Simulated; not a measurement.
# As (R-3m, 2 atoms in the cell): energy less the reference against strain, fitted and tested on a withheld row

The database entry behind the starting cell differs from later determinations by our own check (old inner coordinate), so it need not match the best structure at ambient conditions.

System: As (R-3m, 2 atoms in the cell), 2 As in the cell. From the study “As (R-3m, 2 atoms in the cell): modes against uniaxial strain along c”.

Method: DFT LDA, scalar-relativistic, plane waves, PAW; PAW set soft_1. Settings shared by all rows: cutoff 420 eV, 15×15×15 k-mesh. The PAW files were made for PBE; the program adapts parts of them to the functional of the run, but their partial waves stay those of PBE, an approximation that was not tested in this session. Only the zone centre was solved, so an instability at another wavevector cannot show here.

Stress is positive in compression; energies are extrapolated to zero smearing, and E0 is that at rest; the edges not held and the atoms are relaxed in each cell; all runs use 15×15×15 k points and Methfessel-Paxton smearing of 0.2 eV.

The table, with one value held back:

```csv
strain (%),energy less the reference (meV/atom)
-4,6.754
-3,3.692
-2,1.597
-1,0.393
0,0.000
1,?
2,1.343
3,2.921
4,4.984
```

Q: Fit the rows given and predict the energy less the reference at strain = 1 %.

**Law.** Counted from rest, the energy starts with the square of the strain, and a cubic term holds the first anharmonic part. In symbols, E = c2 x² + c3 x³, x in %, with energy less the reference in meV/atom.

**Fit.** Least squares on 7 rows gives c2 = 0.36699 and c3 = -0.013923.

```csv
strain (%),computed,fit,computed − fit
-4,6.754,6.7629,-0.0089
-3,3.692,3.6788,0.0132
-2,1.597,1.5793,0.0177
-1,0.393,0.3809,0.0121
2,1.343,1.3566,-0.0136
3,2.921,2.9270,-0.0060
4,4.984,4.9808,0.0032
```

The cubic term is negative, so stretching costs less than compression of the same size.

**Prediction.** At strain = 1 % the law predicts 0.3531 meV/atom. The computed value is 0.342 meV/atom, 0.0111 below the prediction. The row lies between fitted rows, so this is an interpolation. The miss is about equal to the rms residual of the fit, 0.0116.

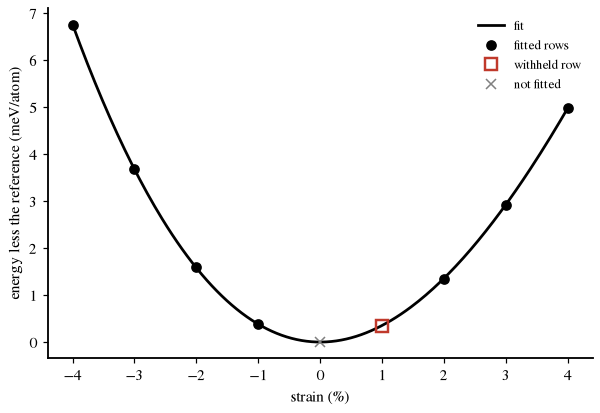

The rows, the fitted law and the withheld row.

Wall times in the study that this comes from, which may hold more runs than are used here (LDA, As, 2 atoms, k-mesh 15×15×15, cutoff 420 eV), all on 4 threads of Arm Neoverse V1, shared host:

| run | runs | wall time |
| --- | --- | --- |
| cell relaxation | 10 | 16 to 60 s each |
| DFPT phonons | 9 | 55 to 62 s each |

[Logs are printed without paths, hosts, clocks, repeated set-up lines and the standing remarks that a program may print on its own settings, such as how far it seeks lower states.]

[Hosts, paths, dates, database ids (printed as entryN), source tags and the programs' standing remarks are cut or masked in the printed files.]
